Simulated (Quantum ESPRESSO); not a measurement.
# Neighbours in Nb, shell by shell

Nb in the cubic space group Im3̄m, a = 3.273 Å. The picture shows the structure after relaxing cell and atoms with PBEsol in Quantum ESPRESSO.

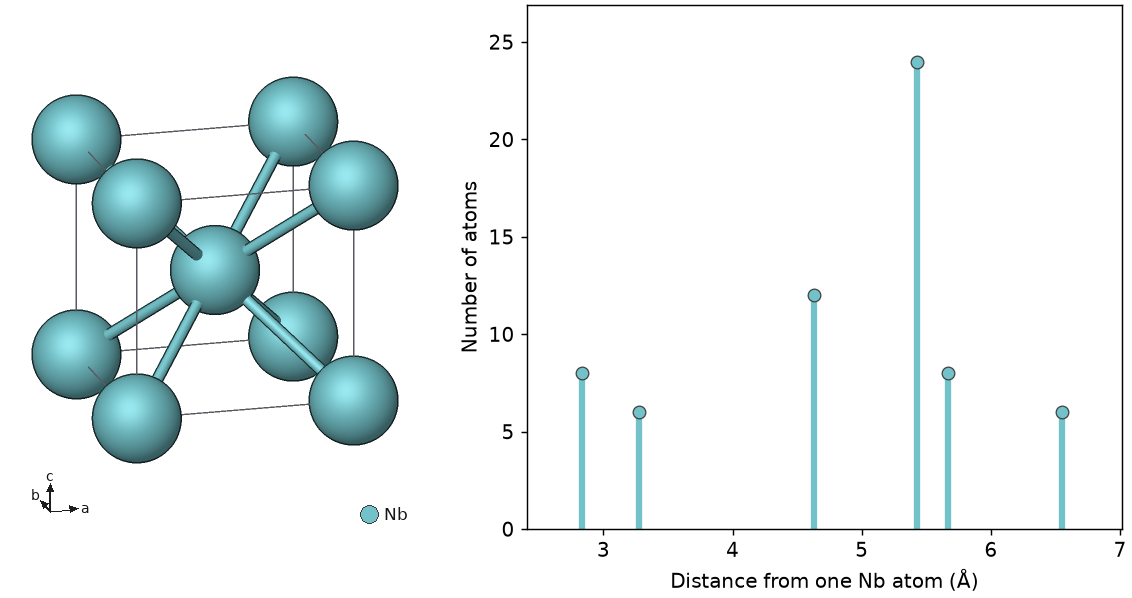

Counting outward from one Nb, the atoms come in shells: 8 Nb at 2.83 Å, 6 Nb at 3.27 Å, 12 Nb at 4.63 Å and 24 Nb at 5.43 Å. Eight nearest neighbours with six more only 15 % farther out mark a body-centred cubic lattice. A pair distribution function has its peaks at these distances, each broadened by the atoms' motion.

| distance (Å) | element | atoms |
| --- | --- | --- |
| 2.835 | Nb | 8 |
| 3.273 | Nb | 6 |
| 4.629 | Nb | 12 |
| 5.428 | Nb | 24 |
| 5.670 | Nb | 8 |
| 6.547 | Nb | 6 |

Cost of the run (Quantum ESPRESSO's pw.x, cell relaxation, PBEsol, Nb, 1 atom, k-mesh 18×18×18, cutoff 1115.7 eV): 33 s of wall time on 4 MPI ranks of Arm Neoverse V1, shared host.

[This study's Quantum ESPRESSO runs used version 7.5.]
